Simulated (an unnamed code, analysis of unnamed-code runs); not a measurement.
**H_As (+1) in a 54-atom cell of AlAs (F-43m)**

Wanted: the geometry of H_As at charge +1 in AlAs (F-43m), and the states that it brings. We take a cell of 54 host atoms with 1 As taken out and 1 H put in.

Program: the unnamed code. Level of theory: plane-wave PAW DFT, PBE; relaxation and single points of a defect supercell at fixed charge in a uniform background. Results are calculated unless marked as measured.

### 1. The starting structure

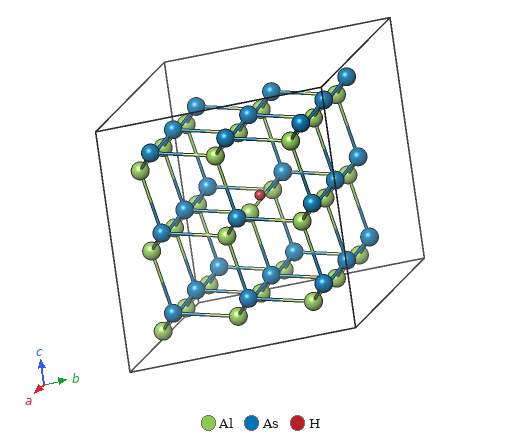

Start, viewed slightly off an axis; aluminium green, arsenic blue, hydrogen red.

The cell holds 54 atoms: 27 Al, 26 As and 1 H. Its edges and angles: a = 12.150 Å, b = 12.150 Å, c = 12.150 Å, α = 60.0°, β = 60.0°, γ = 60.0°. It derives from AlAs (space group F-43m). Nearest the centre at fractional (0.417, 0.417, 0.417): H28 at 0.00 Å, Al29 at 2.48 Å, Al45 at 2.48 Å, Al33 at 2.48 Å, Al27 at 2.48 Å, As16 at 4.05 Å, As24 at 4.05 Å, As12 at 4.05 Å. The cell carries charge +1.

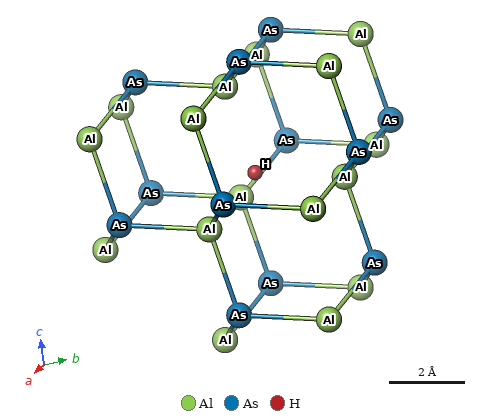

The atoms within 5 Å of the centre.

Structure file:

```xyz
54
Lattice="0.0000 8.5915 8.5915 8.5915 0.0000 8.5915 8.5915 8.5915 0.0000" Properties=species:S:1:pos:R:3 pbc="T T T"
Al    0.0000    0.0000    0.0000
As    1.4319    1.4319    1.4319
Al    2.8638    2.8638    0.0000
As    4.2957    4.2957    1.4319
Al    5.7276    5.7276    0.0000
As    7.1596    7.1596    1.4319
Al    2.8638    0.0000    2.8638
As    4.2957    1.4319    4.2957
Al    5.7276    2.8638    2.8638
As    7.1596    4.2957    4.2957
Al    8.5915    5.7276    2.8638
As   10.0234    7.1596    4.2957
Al    5.7276    0.0000    5.7276
As    7.1596    1.4319    7.1596
Al    8.5915    2.8638    5.7276
As   10.0234    4.2957    7.1596
Al   11.4553    5.7276    5.7276
As   12.8872    7.1596    7.1596
Al    0.0000    2.8638    2.8638
As    1.4319    4.2957    4.2957
Al    2.8638    5.7276    2.8638
As    4.2957    7.1596    4.2957
Al    5.7276    8.5915    2.8638
As    7.1596   10.0234    4.2957
Al    2.8638    2.8638    5.7276
As    4.2957    4.2957    7.1596
Al    5.7276    5.7276    5.7276
H     7.1596    7.1596    7.1596
Al    8.5915    8.5915    5.7276
As   10.0234   10.0234    7.1596
Al    5.7276    2.8638    8.5915
As    7.1596    4.2957   10.0234
Al    8.5915    5.7276    8.5915
As   10.0234    7.1596   10.0234
Al   11.4553    8.5915    8.5915
As   12.8872   10.0234   10.0234
Al    0.0000    5.7276    5.7276
As    1.4319    7.1596    7.1596
Al    2.8638    8.5915    5.7276
As    4.2957   10.0234    7.1596
Al    5.7276   11.4553    5.7276
As    7.1596   12.8872    7.1596
Al    2.8638    5.7276    8.5915
As    4.2957    7.1596   10.0234
Al    5.7276    8.5915    8.5915
As    7.1596   10.0234   10.0234
Al    8.5915   11.4553    8.5915
As   10.0234   12.8872   10.0234
Al    5.7276    5.7276   11.4553
As    7.1596    7.1596   12.8872
Al    8.5915    8.5915   11.4553
As   10.0234   10.0234   12.8872
Al   11.4553   11.4553   11.4553
As   12.8872   12.8872   12.8872
```

Known beforehand: the electronic dielectric constant, 9.51, and the static one, 11.54, computed on the host (DFPT, PBEsol, on the r2SCAN cell), and a cell off the functional's own equilibrium shifts the ionic part.

The cell's shortest repeat is 12.2 Å.

The run is spin-polarised, with the moment locked to 1 μB.

### 2. Geometry, PBE

Random displacements of about 0.05 Å break the site symmetry at the start, so that the relaxation can reach a distorted minimum if there is one. Forces are taken at the zone centre alone. The cell holds 1 electron fewer than the neutral one, with a uniform background that keeps it neutral on the whole. The electron count is odd, so at least one spin is unpaired; this run locks the moment at 1 μB.

File qp1_M1.relax_smeared/input.yaml:

```yaml
crystal:
  lattice:
    - [0.0, 2.86382453, 2.86382453]
    - [2.86382453, 0.0, 2.86382453]
    - [2.86382453, 2.86382453, 0.0]
  atoms:
    - { symbol: Al, position: [0.0, 0.0, 0.0] }
    - { symbol: As, position: [0.25, 0.25, 0.25] }
  supercell: [3, 3, 3]
  defects: [{ substitution: { at: 27, symbol: H } }]
total_charge: 1
basis:
  ecutwfc: 420
  xc_grid: 2
hamiltonian:
  xc: pbe
  pseudopotentials: { kind: paw, paw: { folder: soft_1 } }
kpoints:
  mp_grid: { grid: [1, 1, 1] }
magnetization:
  spin_polarized: true
  initial_magnetization: 1
  spin_locking: { lock_magnetization: hard }
scf:
  occupations: { method: fermi_dirac, width: 0.01 }
  max_iter: 80
output:
  forces: true
  charged_corrections: { epsilon: 9.51, static_epsilon: 11.54 }
relax:
  f_tol: 0.01
  max_steps: 80
  random_displacement: { amplitude: 0.05, seed: 9029 }
checkpoint:
  write: "../qp1_M1.relax_smeared.run"
  compress: false
  write_wavefunctions: true
  write_every: 100000
```

The run is started by

```bash
$ dft run input.yaml --threads 4 --pin off --max-ram 7536MiB --backend cpu --events-out ev --progress --plain --runs-dir out
```

Numbers of over 12 decimals in the logs are rounded to 6 here.

Output:

```text
[... repeated set-up lines and file paths are left out, and long positions are rounded to six places ...]
Engine: dft, aarch64-unknown-linux-gnu
Pseudopotentials: kind: paw
Pseudopotential: Al, paw, valence charge 3, recommended cutoff 420 eV (normal), soft_1/Al.paw
Pseudopotential: As, paw, valence charge 15, recommended cutoff 420 eV (normal), soft_1/As.paw
Pseudopotential: H, paw, valence charge 1, recommended cutoff 420 eV (normal), soft_1/H.paw
Functional definition: PBE
  parameter kappa = 0.804
  parameter beta = 0.066725
  exchange = pbe_x(kappa = kappa, mu = beta*pi^2/3)
  correlation = pbe_c(beta = beta)
Crystal: 54 atoms, lattice volume = 1268.332 Å³
Basis set: ecut = 420 eV, 24933 PW (Γ), exchange–correlation on 180×180×180 points (8 copies of the dense FFT grid, shifted against one another)
Bands: 290, of which v1, the nominal top of the filled ones, is band 236 counted from 1 (235 counted from 0)
Symmetry: 1 space group operations
k-points: 1
Non-local potential: Al, projectors of the file, l = 0: 2, l = 1: 2, l = 2: 1
Non-local potential: As, projectors of the file, l = 0: 2, l = 1: 2, l = 2: 3, l = 3: 1
Non-local potential: H, projectors of the file, l = 0: 2, l = 1: 1
PAW form: soft (Blöchl's): semilocal exchange-correlation on the pseudo side does not see the compensation charge
PAW one-centre angular grid: Al, 110 points (default); XC on 64 Gauss nodes
PAW one-centre angular grid: As, 590 points (default); XC on 64 Gauss nodes
PAW one-centre angular grid: H, 110 points (default); XC on 64 Gauss nodes
Starting moments: Σ|m| = 1 μB on 54 of 54 sites
Initial wavefunctions: pseudopotential atomic-orbital guess
Functional: x = pbe(κ = 0.804, μ = 0.219515), c = pbe(β = 0.066725)
SCF iter   1: F=—  HF=-140815.504525 eV  |F-HF|=—  |Δ(HF+E_count)|=         —  Δρ=2.12e-2 (↑2.09e-2 ↓2.12e-2)  dr2=3.93e1  dr2_m=1.74e-2  M=1.000 μB ∫|m|=1.030 μB  β_m=0.30  ethr=3.10e-3  ⟨swp⟩=6.0  Hψ=2238  notcnv=0  defer=14
preconditioner: auto → Resta (q_TF=auto, 2.313 Å⁻¹)  ε∞=4.4  [insulator: Δε(μ)=0.452 eV  Ē_g=8.188 eV  σ=0.010 eV  W_gap=1.00  n_scr=282 (ndim 8)  ℏωp=15.1 eV  f_vac=0.000  D(μ)=0.00/eV (n_scr^D=0)  ε∞_Penn≈4.4]
spin=Collinear: Resta preconditioning applied to the charge; magnetization (m = ρ↑ − ρ↓) channel mixes plain (no charge-response kernel on spin).
SCF iter   2: F=—  HF=-140809.982067 eV  |F-HF|=—  |Δ(HF+E_count)|=    5.52e0  Δρ=1.55e-2 (↑1.53e-2 ↓1.55e-2)  dr2=1.94e1  dr2_m=8.79e-3  M=1.000 μB ∫|m|=1.039 μB  β_m=0.64  ethr=3.10e-3  ⟨swp⟩=3.0  Hψ=698  notcnv=0  defer=87
SCF iter   3: F=—  HF=-140805.439668 eV  |F-HF|=—  |Δ(HF+E_count)|=    4.54e0  Δρ=4.68e-3 (↑4.68e-3 ↓2.92e-3)  dr2=1.47e0  dr2_m=3.44e-2  M=1.000 μB ∫|m|=1.072 μB  β_m=0.63  ethr=3.10e-3  ⟨swp⟩=3.0  Hψ=1078  notcnv=0  defer=88
SCF iter   4: F=—  HF=-140805.334114 eV  |F-HF|=—  |Δ(HF+E_count)|=   1.06e-1  Δρ=2.46e-3 (↑2.46e-3 ↓1.62e-3)  dr2=3.22e-1  dr2_m=8.36e-3  M=1.000 μB ∫|m|=1.059 μB  β_m=0.79  ethr=3.12e-4  ⟨swp⟩=3.5  Hψ=1156  notcnv=0  defer=96
SCF iter   5: F=—  HF=-140805.439031 eV  |F-HF|=—  |Δ(HF+E_count)|=   1.05e-1  Δρ=2.07e-3 (↑2.07e-3 ↓6.21e-4)  dr2=2.67e-1  dr2_m=1.12e-2  M=1.000 μB ∫|m|=1.106 μB  β_m=0.72  ethr=6.83e-5  ⟨swp⟩=6.0  Hψ=679  notcnv=0  defer=97
SCF iter   6: F=—  HF=-140805.444034 eV  |F-HF|=—  |Δ(HF+E_count)|=   5.00e-3  Δρ=6.47e-4 (↑6.47e-4 ↓3.17e-4)  dr2=2.41e-2  dr2_m=1.08e-3  M=1.000 μB ∫|m|=1.100 μB  β_m=0.75  ethr=5.66e-5  ⟨swp⟩=3.5  Hψ=781  notcnv=0  defer=90
SCF iter   7: F=—  HF=-140805.452398 eV  |F-HF|=—  |Δ(HF+E_count)|=   8.36e-3  Δρ=2.78e-4 (↑2.78e-4 ↓1.45e-4)  dr2=3.73e-3  dr2_m=1.77e-4  M=1.000 μB ∫|m|=1.117 μB  β_m=0.88  ethr=5.12e-6  ⟨swp⟩=3.0  Hψ=682  notcnv=0  defer=90
SCF iter   8: F=—  HF=-140805.455900 eV  |F-HF|=—  |Δ(HF+E_count)|=   3.50e-3  Δρ=2.18e-4 (↑2.18e-4 ↓5.13e-5)  dr2=2.44e-3  dr2_m=1.24e-4  M=1.000 μB ∫|m|=1.132 μB  β_m=0.92  ethr=7.93e-7  ⟨swp⟩=3.0  Hψ=976  notcnv=0  defer=90
SCF iter   9: F=—  HF=-140805.456466 eV  |F-HF|=—  |Δ(HF+E_count)|=   5.66e-4  Δρ=1.02e-4 (↑1.02e-4 ↓2.34e-5)  dr2=6.03e-4  dr2_m=2.65e-5  M=1.000 μB ∫|m|=1.139 μB  β_m=0.92  ethr=5.19e-7  ⟨swp⟩=3.5  Hψ=827  notcnv=0  defer=82
SCF iter  10: F=—  HF=-140805.456457 eV  |F-HF|=—  |Δ(HF+E_count)|=   8.69e-6  Δρ=4.82e-5 (↑4.82e-5 ↓1.33e-5)  dr2=1.43e-4  dr2_m=5.99e-6  M=1.000 μB ∫|m|=1.140 μB  β_m=0.84  ethr=1.28e-7  ⟨swp⟩=2.0  Hψ=988  notcnv=0  defer=82
SCF iter  11: F=—  HF=-140805.456456 eV  |F-HF|=—  |Δ(HF+E_count)|=   1.76e-6  Δρ=8.61e-6 (↑8.61e-6 ↓6.84e-6)  dr2=5.88e-6  dr2_m=1.50e-7  M=1.000 μB ∫|m|=1.140 μB  β_m=0.85  ethr=3.04e-8  ⟨swp⟩=2.0  Hψ=658  notcnv=0  defer=82
SCF iter  12: F=—  HF=-140805.456458 eV  |F-HF|=—  |Δ(HF+E_count)|=   2.47e-6  Δρ=6.67e-6 (↑6.67e-6 ↓2.56e-6)  dr2=2.25e-6  dr2_m=1.30e-7  M=1.000 μB ∫|m|=1.140 μB  β_m=0.79  ethr=5.31e-10  ⟨swp⟩=4.0  Hψ=1966  notcnv=0
SCF iter  13: F=—  HF=-140805.456458 eV  |F-HF|=—  |Δ(HF+E_count)|=   2.58e-7  Δρ=3.81e-6 (↑3.81e-6 ↓9.23e-7)  dr2=6.64e-7  dr2_m=4.39e-8  M=1.000 μB ∫|m|=1.140 μB  β_m=0.86  ethr=4.78e-10  ⟨swp⟩=3.5  Hψ=1531  notcnv=0
SCF iter  14: F=-140805.456458 eV  HF=-140805.456458 eV  |F-HF|=2.58e-8  |Δ(HF+E_count)|=   9.67e-8  Δρ=9.92e-7 (↑9.92e-7 ↓4.35e-7)  dr2=5.15e-8  dr2_m=2.74e-9  M=1.000 μB ∫|m|=1.140 μB  ethr=1.41e-10  ⟨swp⟩=3.0  Hψ=1531  notcnv=0
SCF 1 converged in 14 iterations: F = -140805.456458 eV  dr2 = 5.15e-8
  greatest PAW one-centre occupation: 0.999 electrons in one spin orbital (limit 2), on the As atom at site 25 (counted from 0), in its partial waves of l = 2
relax step   1: F+E_penalty+E_count = -140805.45645844 eV  Δ(F+E_penalty+E_count) = +0.000e0 eV  max|allowed force component| = 7.955e-1 eV/Å  Δτ_max = 0.0000 Å  (14 SCF iters, dr2 threshold 2.50e-6 eV, accepted)
[... the SCF cycles and remarks between the steps are left out from here to the last step ...]
relax step   2: F+E_penalty+E_count = -140806.23383344 eV  Δ(F+E_penalty+E_count) = -7.774e-1 eV  max|allowed force component| = 8.714e-1 eV/Å  Δτ_max = 0.1750 Å  (7 SCF iters, dr2 threshold 3.95e-5 eV, accepted)
relax step   3: F+E_penalty+E_count = -140806.50811151 eV  Δ(F+E_penalty+E_count) = -2.743e-1 eV  max|allowed force component| = 1.108e0 eV/Å  Δτ_max = 0.1943 Å  (6 SCF iters, dr2 threshold 4.75e-5 eV, accepted)
relax step   4: F+E_penalty+E_count = -140806.77328291 eV  Δ(F+E_penalty+E_count) = -2.652e-1 eV  max|allowed force component| = 9.927e-1 eV/Å  Δτ_max = 0.1950 Å  (5 SCF iters, dr2 threshold 1.00e-4 eV, accepted)
relax step   5: F+E_penalty+E_count = -140807.02264532 eV  Δ(F+E_penalty+E_count) = -2.494e-1 eV  max|allowed force component| = 6.997e-1 eV/Å  Δτ_max = 0.1950 Å  (4 SCF iters, dr2 threshold 1.00e-4 eV, accepted)
relax step   6: F+E_penalty+E_count = -140807.15697161 eV  Δ(F+E_penalty+E_count) = -1.343e-1 eV  max|allowed force component| = 2.089e-1 eV/Å  Δτ_max = 0.1951 Å  (5 SCF iters, dr2 threshold 1.00e-4 eV, accepted)
relax step   7: F+E_penalty+E_count = -140807.21554062 eV  Δ(F+E_penalty+E_count) = -5.857e-2 eV  max|allowed force component| = 1.327e-1 eV/Å  Δτ_max = 0.1951 Å  (7 SCF iters, dr2 threshold 3.89e-6 eV, accepted)
relax step   8: F+E_penalty+E_count = -140807.22977321 eV  Δ(F+E_penalty+E_count) = -1.423e-2 eV  max|allowed force component| = 1.031e-1 eV/Å  Δτ_max = 0.0976 Å  (6 SCF iters, dr2 threshold 1.57e-6 eV, accepted)
relax step   9: F+E_penalty+E_count = -140807.24408858 eV  Δ(F+E_penalty+E_count) = -1.432e-2 eV  max|allowed force component| = 1.435e-1 eV/Å  Δτ_max = 0.1957 Å  (6 SCF iters, dr2 threshold 4.29e-6 eV, accepted)
relax step  10: F+E_penalty+E_count = -140807.26141587 eV  Δ(F+E_penalty+E_count) = -1.733e-2 eV  max|allowed force component| = 7.734e-2 eV/Å  Δτ_max = 0.2000 Å  (5 SCF iters, dr2 threshold 1.24e-5 eV, accepted)
relax step  11: F+E_penalty+E_count = -140807.26831492 eV  Δ(F+E_penalty+E_count) = -6.899e-3 eV  max|allowed force component| = 1.788e-2 eV/Å  Δτ_max = 0.1467 Å  (6 SCF iters, dr2 threshold 1.74e-6 eV, accepted)
relax step  12: F+E_penalty+E_count = -140807.26918114 eV  Δ(F+E_penalty+E_count) = -8.662e-4 eV  max|allowed force component| = 4.281e-3 eV/Å  Δτ_max = 0.0533 Å  (7 SCF iters, accepted)
SCF iter   1: F=—  HF=-140807.269223 eV  |F-HF|=—  |Δ(HF+E_count)|=         —  Δρ=2.43e-4 (↑2.43e-4 ↓1.57e-4)  dr2=1.58e-3  dr2_m=3.14e-5  M=1.000 μB ∫|m|=1.149 μB  β_m=0.30  ethr=3.44e-6  ⟨swp⟩=6.0  Hψ=1356  notcnv=0  defer=92
SCF iter   2: F=—  HF=-140807.269118 eV  |F-HF|=—  |Δ(HF+E_count)|=   1.05e-4  Δρ=1.80e-4 (↑1.80e-4 ↓1.17e-4)  dr2=8.89e-4  dr2_m=1.72e-5  M=1.000 μB ∫|m|=1.149 μB  β_m=0.65  ethr=3.35e-7  ⟨swp⟩=1.5  Hψ=707  notcnv=0  defer=92
SCF iter   3: F=—  HF=-140807.268962 eV  |F-HF|=—  |Δ(HF+E_count)|=   1.56e-4  Δρ=1.27e-5 (↑1.27e-5 ↓9.96e-6)  dr2=5.53e-6  dr2_m=8.80e-8  M=1.000 μB ∫|m|=1.149 μB  β_m=0.82  ethr=1.89e-7  ⟨swp⟩=2.0  Hψ=648  notcnv=0  defer=92
SCF iter   4: F=—  HF=-140807.269270 eV  |F-HF|=—  |Δ(HF+E_count)|=   3.08e-4  Δρ=3.71e-6 (↑3.71e-6 ↓3.06e-6)  dr2=6.67e-7  dr2_m=6.12e-9  M=1.000 μB ∫|m|=1.149 μB  β_m=0.85  ethr=1.17e-9  ⟨swp⟩=2.0  Hψ=869  notcnv=0  defer=92
SCF iter   5: F=—  HF=-140807.269270 eV  |F-HF|=—  |Δ(HF+E_count)|=   4.23e-7  Δρ=1.33e-6 (↑1.33e-6 ↓1.25e-6)  dr2=1.19e-7  dr2_m=3.95e-10  M=1.000 μB ∫|m|=1.149 μB  β_m=0.77  ethr=2.12e-11  ⟨swp⟩=4.5  Hψ=1948  notcnv=0
SCF iter   6: F=-140807.269270 eV  HF=-140807.269270 eV  |F-HF|=1.90e-8  |Δ(HF+E_count)|=   9.60e-9  Δρ=5.34e-7 (↑5.22e-7 ↓5.34e-7)  dr2=1.48e-8  dr2_m=9.05e-11  M=1.000 μB ∫|m|=1.149 μB  ethr=2.12e-11  ⟨swp⟩=4.0  Hψ=1738  notcnv=0
SCF 13 converged in 6 iterations: F = -140807.269270 eV  dr2 = 1.48e-8
relax step  13: F+E_penalty+E_count = -140807.26927038 eV  Δ(F+E_penalty+E_count) = -8.925e-5 eV  max|allowed force component| = 3.531e-3 eV/Å  Δτ_max = 0.0263 Å  (6 SCF iters, accepted)
NSCF: frozen V_eff on 1 k-points
the band table was solved once a step of the walk had ended and its energy, with any forces and stress, was formed, with the checks that follow a solve (2093 applications of the Hamiltonian). They found nothing against the state; [...]
SCF converged after 6 iterations
Stability checked in part: among states of this total moment the steps that led to this state did not find it unstable. No probe was made; neither looks for a lower state of another moment (fixed_total_moment; see scf.lower_state_search)
Magnetization: 1.0000 μB (236.0000 up, 235.0000 down)
Absolute magnetization: 1.1551 μB (∫|ρ↑−ρ↓|, with the PAW one-centre terms)
Spin contamination: 0.0058 ħ² per cell (⟨S²⟩ above its minimum at these occupations)
Per-site moments (μB) at R_I (Å): [(0.000384776, 1.021346), (-0.000398507, 1.020304), (0.011688, 1.018485), [... 51 left out ...]
Free energy (F): -140807.269270 eV
Harris-Foulkes:  -140807.269270 eV  (|F-HF|=1.90e-8)
Internal energy: -140807.269270 eV  (E = F + TS)
E sigma→0 (E₀):  -140807.269270 eV
Fermi energy:    6.549900 (↑ 6.868216, ↓ 6.147993) eV
--- Per-component energies (eV) ---
  E_band       = -7216.376671
  E_kinetic    = 3171.903582
  E_local      = -64278.043524  (includes V_loc(G=0)·N_el)
  E_nonlocal   = -9959.277047
  E_hartree    = 34787.790615
  E_xc         = -2845.870256
  E_vxc        = -2702.296518  (∫ρ·V_xc dr)
  E_paw        = -65029.471074  (= ΣΔE_a)
  E_vpaw       = -3024.243349  (= ΣTr[D̂ρ^β])
  E_aug_tail   = -0.001107  (compensation charges beyond the density's cutoff)
  E_ewald      = -36654.300460
  E_smearing   = -0.000000  (= −TS)
  E_closure    = 0.000000  (closes the sum)
  E_deformation_potential = 12.011792  (in the stress; not in F)
  Σ components = -140807.269270   (vs F -140807.269270, Δ=0.00e0)
--- Forces (eV/Å), atoms counted from 1 ---
  atom   1  Al    -0.00032708    -0.00042640     0.00011170
  atom   2  As     0.00016854    -0.00002333     0.00072077
  [... 9 atoms left out ...]
  atom  12  As     0.00069064     0.00045808     0.00042556
  [... 3 atoms left out ...]
  atom  16  As     0.00059936    -0.00029163     0.00016849
  [... 7 atoms left out ...]
  atom  24  As     0.00017274     0.00009584     0.00068210
  [... 2 atoms left out ...]
  atom  27  Al     0.00353125     0.00221392     0.00188948
  atom  28  H     -0.00138896    -0.00086386    -0.00157157
  atom  29  Al    -0.00192343    -0.00180364    -0.00144036
  atom  30  As    -0.00049035    -0.00035657     0.00017426
  [... 1 atom left out ...]
  atom  32  As    -0.00000080     0.00037357    -0.00062487
  atom  33  Al    -0.00087194    -0.00082060    -0.00016516
  [... 11 atoms left out ...]
  atom  45  Al    -0.00063480    -0.00079966    -0.00007296
  [... 9 atoms left out ...]
  max |Σ_I F_I| component: 1.60e-5 eV/Å
--- Charged-cell corrections in eV (Makov–Payne, q = +1.000 e, ε = 11.540) ---
  F (periodic)     = -140807.269270  (uncorrected; the corrections below are reported, never added to it)
  E_corr1          = +0.166473  (monopole, q²α_M/2εL)
  F Makov-Payne    = -140807.102797  (F + E_corr1; no measured alignment; for a localised charge, not one spread in a band: unchecked)
  no potential alignment in this run, which stands beside a crystal: run the host's input off dft write-host-input, and read the two finished runs by dft place-levels (neither reads a slab, a wire or a sheet, whose cell leaves a vacuum)
--- Band table (eV) ---
  k-point 0 ↑: bands = ["-28.7889", "-28.7887", "-28.7887", "-28.7884", [... 282 left out ...] "10.5959", "10.6525", "10.6526", "10.6586"]
  k-point 0 ↓: bands = ["-28.7894", "-28.7892", "-28.7891", "-28.7889", [... 282 left out ...] "10.6763", "10.6839", "10.6841", "10.7319"]
--- Relaxed structure (13 steps of the walk, 13 accepted, 0 SCFs on fresh bases) ---
  F+E_penalty+E_count = -140807.26927038 eV   max|allowed force component| = 3.531e-3 eV/Å
  atoms:
    - { symbol: Al, position: [0.000113, 5.123570425792126e-5, 0.000232] }
    - { symbol: As, position: [0.083309, 0.083236, 0.083432] }
    [... 9 atoms left out ...]
    - { symbol: As, position: [0.084302, 0.418096, 0.748211] }
    [... 3 atoms left out ...]
    - { symbol: As, position: [0.084318, 0.748014, 0.418284] }
    [... 7 atoms left out ...]
    - { symbol: As, position: [0.418169, 0.084222, 0.748227] }
    [... 2 atoms left out ...]
    - { symbol: Al, position: [0.330332, 0.330265, 0.330335] }
    - { symbol: H, position: [0.385095, 0.385132, 0.384948] }
    - { symbol: Al, position: [0.330917, 0.330841, 0.681577] }
    - { symbol: As, position: [0.419653, 0.419584, 0.749998] }
    [... 1 atom left out ...]
    - { symbol: As, position: [0.418175, 0.748023, 0.084417] }
    - { symbol: Al, position: [0.330937, 0.681293, 0.331045] }
    [... 11 atoms left out ...]
    - { symbol: Al, position: [0.681362, 0.330867, 0.331050] }
    [... 9 atoms left out ...]
```

It took 3.2 min on 4 threads of Arm Neoverse V2, shared host; peak memory 2.5 GiB; 13 min of CPU time.

(Part 1 of 2 ends here.)

[Logs are printed without paths, hosts, clocks, repeated set-up lines and the standing remarks that a program may print on its own settings, such as how far it seeks lower states.]

[Hosts, paths, dates, database ids (printed as entryN), source tags and the programs' standing remarks are cut or masked in the printed files.]

[A defect's name tells the site on which it was built; relaxed atoms can leave that site.]

[For some hosts the program warned that the k-mesh of the response run may be too coarse for force constants and the static dielectric constant; such warnings are not shown here.]
